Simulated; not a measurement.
In doubt: masses and optical values from hybrid runs of this build are listed as unsure (in some of the runs), which bears on the screening that GW takes from such a start.

The crystal is LaNbO4 (C2/c).

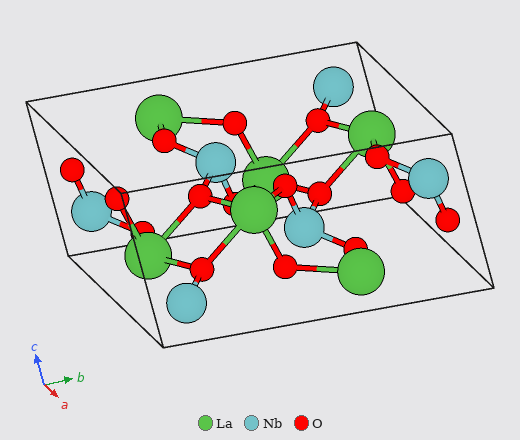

The structure (lanthanum green, niobium teal, oxygen red). Some periodic images of atoms are drawn too.

```
La Nb O
1.0
     3.67080   -5.75950    0.00000
     3.67080    5.75950    0.00000
    -3.40594    0.00000    3.93104
La Nb O
2 2 8
Direct
  0.62998 0.37002 0.25000
  0.37002 0.62998 0.75000
  0.10210 0.89790 0.25000
  0.89790 0.10210 0.75000
  0.05525 0.64923 0.34152
  0.35077 0.94475 0.15848
  0.94475 0.35077 0.65848
  0.64923 0.05525 0.84152
  0.79536 0.73160 0.81300
  0.26840 0.20464 0.68700
  0.20464 0.26840 0.18700
  0.73160 0.79536 0.31300
```

Geometry: measured cell, ions relaxed with LDA. The runs that relaxed it are not among those shown. Spin-orbit coupling is left out unless a run names it. PAW set soft_2, made with PBE.

Gaps computed with an electronic-structure code without a self-energy: HSE06 5.23 eV and PBE0 6.00 eV.

Question: Estimate the G0W0@HSE06 gap with 4×4×4 mesh, 355 empty bands, screening to 96 eV, default PAW files.

About 5.74 eV: on its mesh the run moves the gap from 5.23 eV by +0.51 eV. Among the scalar-relativistic levels given, PBE0 is nearest (+0.26 eV). Bands and cutoff are finite, so the gap is not at the basis limit. The miss can reach some tenths of an eV and take either sign; the mesh is an error of its own. Empty 4f levels lie among the conduction bands. Their place in the start is unsure; it enters the screening, and the edge itself where they lie low. The many-body steps are scalar-relativistic: spin-orbit coupling is not in them.

Run times and hardware (LaNbO4, 12 atoms, k-mesh 4×4×4, cutoff 420 eV), all on 1 × NVIDIA GB200 (shared by up to 2 runs) with 24 threads of Arm Neoverse V2, shared host:

| run | level | empty bands | screening cutoff | frequencies | wall time |
| --- | --- | --- | --- | --- | --- |
| SCF and bands | HSE06 | – | – | – | 15 s |
| G0W0 | HSE06 | 355 | 96 eV | contour deformation | 68 s |
| SCF and bands | PBE0 | – | – | – | 14 s |

[Paths, hosts, dates, memory and timing lines, banners, echoed tables and standing remarks are left out of the program output.]

[Logs are printed without paths, hosts, clocks, repeated set-up lines and the standing remarks that a program may print on its own settings, such as how far it seeks lower states.]

[Runs of the session that timed out or met a known fault of the program may be left out.]

[Cells called generated may have been cut or substituted from an entry of the Crystallography Open Database or the Materials Project.]

[Hosts, paths, dates, database ids (printed as entryN), source tags and the programs' standing remarks are cut or masked in the printed files.]
